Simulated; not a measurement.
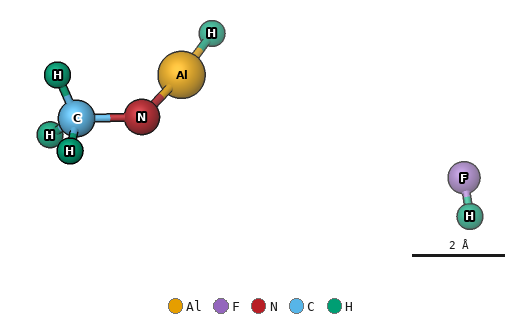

Figure 1. The structure as given in the input (ball-and-stick view, seen at a tilt). Sticks mark near contacts. Bond lengths as drawn: Al–H 1.57 Å, Al–N 1.70 Å, C–H 1.09 Å, C–N 1.46 Å and F–H 0.93 Å.

## Run report: CH5AlFN, geometry relaxation

- system: CH5AlFN
- method: RKS PBE0-D4/def2-SVP

The input holds or restrains some coordinates.

The input:
```yaml
crystal:
  periodic: [false, false, false]
  atoms:
    - {symbol: Al, position_ang: [-0.419600, 0.213700, 1.022300]}
    - {symbol: F, position_ang: [-2.103800, -5.807300, -1.521000]}
    - {symbol: N, position_ang: [0.282400, 1.297100, -0.086200]}
    - {symbol: C, position_ang: [1.084100, 2.483500, 0.179500]}
    - {symbol: H, position_ang: [-1.746600, -5.918000, -2.375000]}
    - {symbol: H, position_ang: [-1.007100, -0.699000, 2.153100]}
    - {symbol: H, position_ang: [0.556500, 3.258700, 0.741300]}
    - {symbol: H, position_ang: [2.028700, 2.274100, 0.688700]}
    - {symbol: H, position_ang: [1.325500, 2.897100, -0.802700]}
basis:
  gaussian: {orbitals: def2-SVP}
hamiltonian: {xc: pbe0, dispersion: d4}
relax: {f_tol: 0.04, max_steps: 150, escape_saddle: false, constraints: [{distance: [1, 4]}, {distance: [0, 1]}, {distance: [2, 4]}]}
```

Command:
```bash
dft run in.yaml --threads 4 --pin off --events-out ev --progress --plain --max-ram 9574MiB
```

Log:
```
Functional definition: PBE0
  name "PBE0"
  cite "Adamo & Barone, J. Chem. Phys. 110, 6158 (1999) doi:10.1063/1.478522"
  cite "Perdew, Burke & Ernzerhof, Phys. Rev. Lett. 77, 3865 (1996) doi:10.1103/PhysRevLett.77.3865"
  parent pbe
  parameter a = 0.25
  parameter kappa = 0.804
  parameter beta = 0.06672455060314922
  exchange = (1 - a)*pbe_x(kappa = kappa, mu = beta*pi^2/3) + a*exact_x
  correlation = pbe_c(beta = beta)
903 factors; integrals over basis functions are off by at most 3.6e-4 eV
mean field evaluation 1: about -11891.8337 eV, gradient 7.2e1 eV
mean field evaluation 2: about -11779.2278 eV, gradient 1.7e2 eV
mean field evaluation 4: about -11903.8964 eV, gradient 2.1e1 eV
mean field evaluation 8: about -11904.6521 eV, gradient 1.6e-1 eV
mean field evaluation 16: about -11904.6726 eV, gradient 8.3e-6 eV
mean field -11904.67255429 eV, -437.4886470932 hartree, gradient 8.5e-6 eV, S^2 0.000000; 0 other end points of the search recorded, 0 dependent functions left out
the calculation of the forces begins
reference -11904.67258756 eV, -437.4886483159 hartree; 20, 20 occupied and 65, 65 virtual orbitals, 903 factors
relax step   1: F+E_penalty+E_count = -11904.76367742 eV  Δ(F+E_penalty+E_count) = +0.000e0 eV  max|allowed force component| = 1.724e0 eV/Å  Δτ_max = 0.0000 Å  (28 SCF iters, accepted)
  distance F 1 - H 4 held at 0.932289 Å   reaction = +6.2030e-1 eV/Å
  distance Al 0 - F 1 held at 6.749618 Å   reaction = -3.5454e-1 eV/Å
  distance N 2 - H 4 held at 7.836652 Å   reaction = +7.1411e-2 eV/Å
these checks for a lower state are left out or cut short: starts, cluster_reference, orbital_swaps, neighbouring_geometries, increment
903 factors; integrals over basis functions are off by at most 3.5e-4 eV
mean field -11904.86954173 eV, -437.4958862480 hartree, gradient 1.5e-5 eV, S^2 0.000000; 0 other end points of the search recorded, 0 dependent functions left out
the calculation of the forces begins
reference -11904.86957513 eV, -437.4958874756 hartree; 20, 20 occupied and 65, 65 virtual orbitals, 903 factors
relax step   2: F+E_penalty+E_count = -11904.96007534 eV  Δ(F+E_penalty+E_count) = -1.964e-1 eV  max|allowed force component| = 1.215e0 eV/Å  Δτ_max = 0.1674 Å  (30 SCF iters, accepted)
  distance F 1 - H 4 held at 0.932289 Å   reaction = +7.0902e-1 eV/Å
  distance Al 0 - F 1 held at 6.749618 Å   reaction = -1.5324e-1 eV/Å
  distance N 2 - H 4 held at 7.836652 Å   reaction = -2.9307e-1 eV/Å
these checks for a lower state are left out or cut short: starts, cluster_reference, orbital_swaps, neighbouring_geometries, increment
903 factors; integrals over basis functions are off by at most 3.5e-4 eV
mean field evaluation 32: about -11905.0304 eV, gradient 7.2e-6 eV
mean field -11905.03040002 eV, -437.5017976813 hartree, gradient 7.2e-6 eV, S^2 0.000000; 0 other end points of the search recorded, 0 dependent functions left out
the calculation of the forces begins
reference -11905.03043334 eV, -437.5017989059 hartree; 20, 20 occupied and 65, 65 virtual orbitals, 903 factors
relax step   3: F+E_penalty+E_count = -11905.12069105 eV  Δ(F+E_penalty+E_count) = -1.606e-1 eV  max|allowed force component| = 6.273e-1 eV/Å  Δτ_max = 0.1951 Å  (31 SCF iters, accepted)
  distance F 1 - H 4 held at 0.932289 Å   reaction = +8.6049e-1 eV/Å
  distance Al 0 - F 1 held at 6.749618 Å   reaction = +3.0658e-1 eV/Å
  distance N 2 - H 4 held at 7.836652 Å   reaction = -7.0838e-1 eV/Å
these checks for a lower state are left out or cut short: starts, cluster_reference, orbital_swaps, neighbouring_geometries, increment
903 factors; integrals over basis functions are off by at most 3.6e-4 eV
mean field -11905.16853766 eV, -437.5068741460 hartree, gradient 1.8e-5 eV, S^2 0.000000; 0 other end points of the search recorded, 0 dependent functions left out
the calculation of the forces begins
reference -11905.16857101 eV, -437.5068753715 hartree; 20, 20 occupied and 65, 65 virtual orbitals, 903 factors
relax step   4: F+E_penalty+E_count = -11905.25839339 eV  Δ(F+E_penalty+E_count) = -1.377e-1 eV  max|allowed force component| = 2.757e-1 eV/Å  Δτ_max = 0.1990 Å  (30 SCF iters, accepted)
  distance F 1 - H 4 held at 0.932289 Å   reaction = +7.5071e-1 eV/Å
  distance Al 0 - F 1 held at 6.749618 Å   reaction = +1.0143e-1 eV/Å
  distance N 2 - H 4 held at 7.836652 Å   reaction = -2.6188e-1 eV/Å
these checks for a lower state are left out or cut short: starts, cluster_reference, orbital_swaps, neighbouring_geometries, increment
903 factors; integrals over basis functions are off by at most 3.6e-4 eV
mean field -11905.24180024 eV, -437.5095664960 hartree, gradient 9.2e-6 eV, S^2 0.000000; 0 other end points of the search recorded, 0 dependent functions left out
the calculation of the forces begins
reference -11905.24183374 eV, -437.5095677270 hartree; 20, 20 occupied and 65, 65 virtual orbitals, 903 factors
relax step   5: F+E_penalty+E_count = -11905.33141303 eV  Δ(F+E_penalty+E_count) = -7.302e-2 eV  max|allowed force component| = 2.257e-1 eV/Å  Δτ_max = 0.1988 Å  (29 SCF iters, accepted)
  distance F 1 - H 4 held at 0.932289 Å   reaction = +7.0207e-1 eV/Å
  distance Al 0 - F 1 held at 6.749618 Å   reaction = -9.2363e-4 eV/Å
  distance N 2 - H 4 held at 7.836652 Å   reaction = -4.9960e-2 eV/Å
these checks for a lower state are left out or cut short: starts, cluster_reference, orbital_swaps, neighbouring_geometries, increment
903 factors; integrals over basis functions are off by at most 3.6e-4 eV
mean field -11905.25784656 eV, -437.5101561874 hartree, gradient 1.2e-5 eV, S^2 0.000000; 0 other end points of the search recorded, 0 dependent functions left out
the calculation of the forces begins
reference -11905.25788017 eV, -437.5101574225 hartree; 20, 20 occupied and 65, 65 virtual orbitals, 903 factors
relax step   6: F+E_penalty+E_count = -11905.34737963 eV  Δ(F+E_penalty+E_count) = -1.597e-2 eV  max|allowed force component| = 1.501e-1 eV/Å  Δτ_max = 0.1386 Å  (30 SCF iters, accepted)
  distance F 1 - H 4 held at 0.932289 Å   reaction = +7.0767e-1 eV/Å
  distance Al 0 - F 1 held at 6.749618 Å   reaction = +3.1011e-2 eV/Å
  distance N 2 - H 4 held at 7.836652 Å   reaction = -1.0878e-1 eV/Å
these checks for a lower state are left out or cut short: starts, cluster_reference, orbital_swaps, neighbouring_geometries, increment
903 factors; integrals over basis functions are off by at most 3.4e-4 eV
mean field -11905.26506604 eV, -437.5104214985 hartree, gradient 1.2e-5 eV, S^2 0.000000; 0 other end points of the search recorded, 0 dependent functions left out
the calculation of the forces begins
reference -11905.26509954 eV, -437.5104227295 hartree; 20, 20 occupied and 65, 65 virtual orbitals, 903 factors
relax step   7: F+E_penalty+E_count = -11905.35458490 eV  Δ(F+E_penalty+E_count) = -7.205e-3 eV  max|allowed force component| = 9.384e-2 eV/Å  Δτ_max = 0.0703 Å  (30 SCF iters, accepted)
  distance F 1 - H 4 held at 0.932289 Å   reaction = +6.9710e-1 eV/Å
  distance Al 0 - F 1 held at 6.749618 Å   reaction = -2.2645e-2 eV/Å
  distance N 2 - H 4 held at 7.836652 Å   reaction = +1.3373e-2 eV/Å
these checks for a lower state are left out or cut short: starts, cluster_reference, orbital_swaps, neighbouring_geometries, increment
903 factors; integrals over basis functions are off by at most 3.5e-4 eV
mean field evaluation 64: about -11905.2660 eV, gradient 2.4e-5 eV
mean field -11905.26595731 eV, -437.5104542520 hartree, gradient 2.2e-5 eV, S^2 0.000000; 0 other end points of the search recorded, 0 dependent functions left out
the calculation of the forces begins
reference -11905.26599080 eV, -437.5104554827 hartree; 20, 20 occupied and 65, 65 virtual orbitals, 903 factors
relax step   8: F+E_penalty+E_count = -11905.35550141 eV  Δ(F+E_penalty+E_count) = -9.165e-4 eV  max|allowed force component| = 6.431e-3 eV/Å  Δτ_max = 0.0147 Å  (31 SCF iters, accepted)
  distance F 1 - H 4 held at 0.932289 Å   reaction = +6.9897e-1 eV/Å
  distance Al 0 - F 1 held at 6.749618 Å   reaction = +9.0088e-3 eV/Å
  distance N 2 - H 4 held at 7.836652 Å   reaction = -7.5804e-3 eV/Å
```

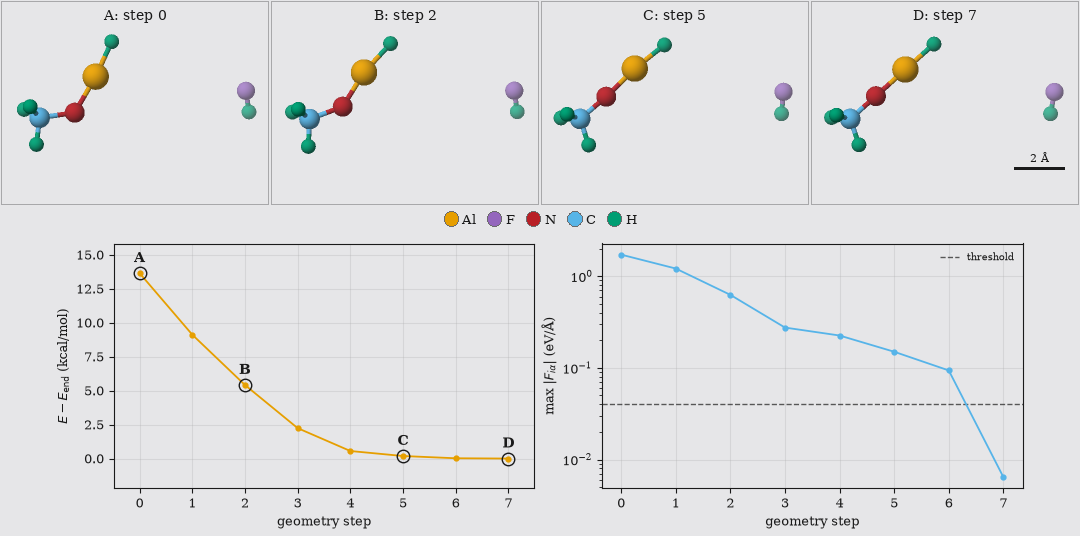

Figure 2. Frames of the restrained relaxation (ball-and-stick view, seen at a tilt) above the curves, on which the letters mark them (the first geometry is step 0 here and step 1 in the log).

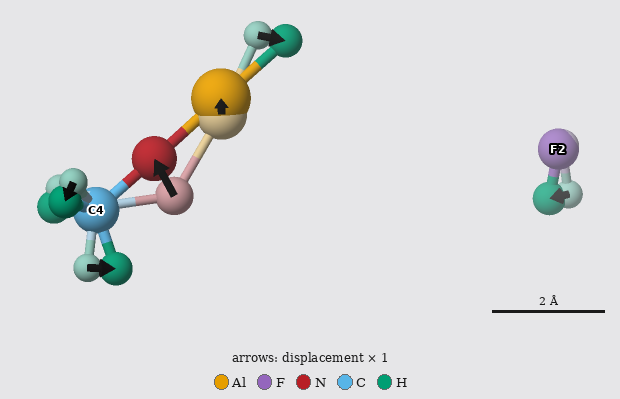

Figure 3. Start (faint) and end (solid) with the displacements as black arrows, at true length (ball-and-stick view, seen at a tilt). The two geometries are laid on each other by the best rigid fit. The largest move after the best rigid fit is that of N3, 0.76 Å. Largest moves by element: N 0.76 Å, H 0.52 Å, Al 0.29 Å, F 0.07 Å, C 0.06 Å. Distances before and after: Al1–N3 1.702 → 1.624 Å, N3–C4 1.456 → 1.403 Å, C4–H7 1.093 → 1.109 Å, Al1–H6 1.567 → 1.560 Å. Among the angles that change: Al1–N3–C4 128.8° → 179.1°, N3–C4–H9 105.4° → 112.6°, N3–Al1–H6 174.5° → 179.2°. Over 7 geometry steps the energy falls by 13.6 kcal/mol. Largest force component: 1.7 eV/Å at the start, 0.0064 eV/Å at the end. (Atoms are counted from 1 in the order of the input.)

```
903 factors; integrals over basis functions are off by at most 3.5e-4 eV
mean field -11905.26595731 eV, -437.5104542520 hartree, gradient 2.2e-5 eV, S^2 0.000000; 1 other end points of the search recorded, 0 dependent functions left out
the calculation of the forces begins
reference -11905.26599080 eV, -437.5104554827 hartree; 20, 20 occupied and 65, 65 virtual orbitals, 903 factors
Total energy: -11905.35553490 eV, -437.5137461679 hartree
Atom 0 at    -0.504632     0.113091     1.300596 Å, force    -0.001006    -0.009355    -0.001171 eV/Å
Atom 1 at    -1.972125    -5.715236    -1.770954 Å, force     0.356152     0.159132    -0.580408 eV/Å
Atom 2 at     0.342218     1.368157     0.714464 Å, force     0.001598     0.008147     0.002601 eV/Å
Atom 3 at     1.070217     2.463870     0.225980 Å, force     0.006431     0.005206    -0.004194 eV/Å
Atom 4 at    -1.500579    -5.513931    -2.549595 Å, force    -0.354633    -0.156351     0.580116 eV/Å
Atom 5 at    -1.309998    -1.106561     1.847182 Å, force    -0.003743    -0.000794     0.002159 eV/Å
Atom 6 at     0.678285     3.434398     0.591416 Å, force    -0.001254    -0.002328    -0.000297 eV/Å
Atom 7 at     2.138231     2.431875     0.522051 Å, force    -0.003443    -0.000377    -0.003701 eV/Å
Atom 8 at     1.058483     2.524239    -0.881139 Å, force    -0.000100    -0.003279     0.004895 eV/Å
Dipole moment:    -0.002914    -0.206176    -0.183499 e Å
```

Trajectory as extended XYZ (Å, eV, eV/Å), 8 frames, from step=1 to step=8:
```
9
Properties=species:S:1:pos:R:3:forces:R:3 step=1 energy=-11904.76368
Al   -0.4196    0.2137    1.0223    0.5602   0.8492  -0.5405
F    -2.1038   -5.8073   -1.5210    0.2705  -0.0723  -0.6342
N     0.2824    1.2971   -0.0862   -0.3447  -0.5817   1.7029
C     1.0841    2.4835    0.1795   -0.5662  -0.7991  -1.1585
H    -1.7466   -5.9180   -2.3750   -0.2683   0.0779   0.6345
H    -1.0071   -0.6990    2.1531   -0.2070  -0.2988  -0.2044
H     0.5565    3.2587    0.7413   -0.1480   0.3045   0.2200
H     2.0287    2.2741    0.6887    0.3436  -0.0277   0.1979
H     1.3255    2.8971   -0.8027    0.3599   0.5481  -0.2177
9
Properties=species:S:1:pos:R:3:forces:R:3 step=2 energy=-11904.96008
Al   -0.4134    0.2115    1.1014    0.2678   0.4300  -0.3402
F    -2.0972   -5.7934   -1.4800    0.2694  -0.0774  -0.6356
N     0.2754    1.2946    0.0088    0.1520   0.1638   1.3028
C     1.0917    2.4975    0.1365   -0.5126  -0.7527  -0.5184
H    -1.7411   -5.9066   -2.3342   -0.2676   0.0820   0.6361
H    -1.0917   -0.8287    2.0895   -0.0079  -0.0001  -0.3552
H     0.5888    3.3063    0.6923   -0.0569   0.0848   0.0172
H     2.0531    2.3151    0.6444    0.1078  -0.0108   0.0143
H     1.3345    2.9036   -0.8588    0.0478   0.0803  -0.1209
9
Properties=species:S:1:pos:R:3:forces:R:3 step=3 energy=-11905.12069
Al   -0.4012    0.2196    1.2030   -0.4174  -0.6205   0.2666
F    -2.0843   -5.7515   -1.4561    0.2691  -0.0809  -0.6371
N     0.2879    1.2936    0.1625    0.7946   1.1652   0.3114
C     1.0978    2.4990    0.1140   -0.4108  -0.5876  -0.0719
H    -1.7282   -5.8642   -2.3103   -0.2677   0.0843   0.6379
H    -1.1783   -0.9555    1.9692    0.1974   0.3002  -0.3358
H     0.6178    3.3491    0.6444    0.0610  -0.0882  -0.1384
H     2.0893    2.3581    0.5944   -0.0990   0.0276  -0.1312
H     1.2993    2.8517   -0.9210   -0.1272  -0.2002   0.0985
9
Properties=species:S:1:pos:R:3:forces:R:3 step=4 energy=-11905.25839
Al   -0.4548    0.2063    1.2977   -0.0104  -0.1186  -0.1777
F    -2.0437   -5.7067   -1.5429    0.2848  -0.0430  -0.6346
N     0.3460    1.2911    0.3528    0.1433   0.3948   0.3334
C     1.0950    2.4856    0.1446   -0.1594  -0.2757  -0.0229
H    -1.6654   -5.7679   -2.3928   -0.2837   0.0461   0.6356
H    -1.2389   -1.0336    1.8798    0.0720   0.1320  -0.1130
H     0.6306    3.3674    0.6312    0.0455  -0.0126  -0.0812
H     2.1198    2.4064    0.5602   -0.0044   0.0500  -0.0827
H     1.2115    2.7512   -0.9305   -0.0876  -0.1730   0.1432
9
Properties=species:S:1:pos:R:3:forces:R:3 step=5 energy=-11905.33141
Al   -0.4977    0.1693    1.3262    0.1138   0.0645  -0.1655
F    -1.9986   -5.6954   -1.6589    0.3170   0.0405  -0.6201
N     0.3833    1.3054    0.5476   -0.1201   0.0362   0.2451
C     1.0856    2.4730    0.1909   -0.0102  -0.1046  -0.0458
H    -1.5775   -5.6477   -2.4893   -0.3158  -0.0375   0.6207
H    -1.2930   -1.0752    1.8396    0.0063   0.0084  -0.0173
H     0.6421    3.3929    0.6207    0.0052   0.0094  -0.0248
H     2.1403    2.4503    0.5312    0.0085   0.0119  -0.0339
H     1.1154    2.6272   -0.9079   -0.0046  -0.0288   0.0415
9
Properties=species:S:1:pos:R:3:forces:R:3 step=6 energy=-11905.34738
Al   -0.5295    0.1524    1.3438    0.0469  -0.0340  -0.0755
F    -1.9656   -5.6780   -1.7387    0.3359   0.0966  -0.6045
N     0.3879    1.3221    0.6851    0.0471   0.2456  -0.0344
C     1.0757    2.4605    0.2213    0.0148  -0.0905  -0.0551
H    -1.5193   -5.5570   -2.5482   -0.3346  -0.0938   0.6048
H    -1.3115   -1.1132    1.8080   -0.0261  -0.0221   0.0465
H     0.6536    3.4122    0.6058    0.0125  -0.0563  -0.0168
H     2.1481    2.4592    0.5116   -0.0792  -0.0194  -0.0045
H     1.0606    2.5417   -0.8888   -0.0173  -0.0261   0.1393
9
Properties=species:S:1:pos:R:3:forces:R:3 step=7 energy=-11905.35458
Al   -0.5162    0.1191    1.2942    0.0680   0.0615  -0.0300
F    -1.9775   -5.7187   -1.7624    0.3550   0.1557  -0.5819
N     0.3379    1.3686    0.7018   -0.0273  -0.0629   0.0691
C     1.0725    2.4639    0.2244   -0.0324   0.0659   0.0164
H    -1.5072   -5.5220   -2.5430   -0.3535  -0.1529   0.5817
H    -1.2968   -1.1098    1.8528   -0.0259  -0.0097  -0.0013
H     0.6836    3.4365    0.5885   -0.0133  -0.0179   0.0230
H     2.1387    2.4306    0.5233    0.0221  -0.0282   0.0169
H     1.0650    2.5317   -0.8795    0.0073  -0.0115  -0.0938
9
Properties=species:S:1:pos:R:3:forces:R:3 step=8 energy=-11905.35550
Al   -0.5046    0.1131    1.3006   -0.0010  -0.0094  -0.0012
F    -1.9721   -5.7152   -1.7710    0.3562   0.1591  -0.5804
N     0.3422    1.3682    0.7145    0.0016   0.0081   0.0026
C     1.0702    2.4639    0.2260    0.0064   0.0052  -0.0042
H    -1.5006   -5.5139   -2.5496   -0.3546  -0.1564   0.5801
H    -1.3100   -1.1066    1.8472   -0.0037  -0.0008   0.0022
H     0.6783    3.4344    0.5914   -0.0013  -0.0023  -0.0003
H     2.1382    2.4319    0.5221   -0.0034  -0.0004  -0.0037
H     1.0585    2.5242   -0.8811   -0.0001  -0.0033   0.0049
```

Summary:

| quantity | value |
| --- | --- |
| outcome | converged under the restraints of the input |
| total energy | −11905.3555 eV |
| mean-field energy | −11905.2660 eV |
| dispersion energy | −0.0895 eV |
| SCF solution under orbital rotations | stable |
| largest force (length of the vector) at the end, held atoms and coordinates included | 0.699 eV/Å |
| dipole moment | 1.33 D |
| hardware | 4 threads of Arm Neoverse V1, 23 GiB of memory available, shared host |
| wall time | 9 s (CPU time 30 s) |
| peak memory | 0.17 GiB |
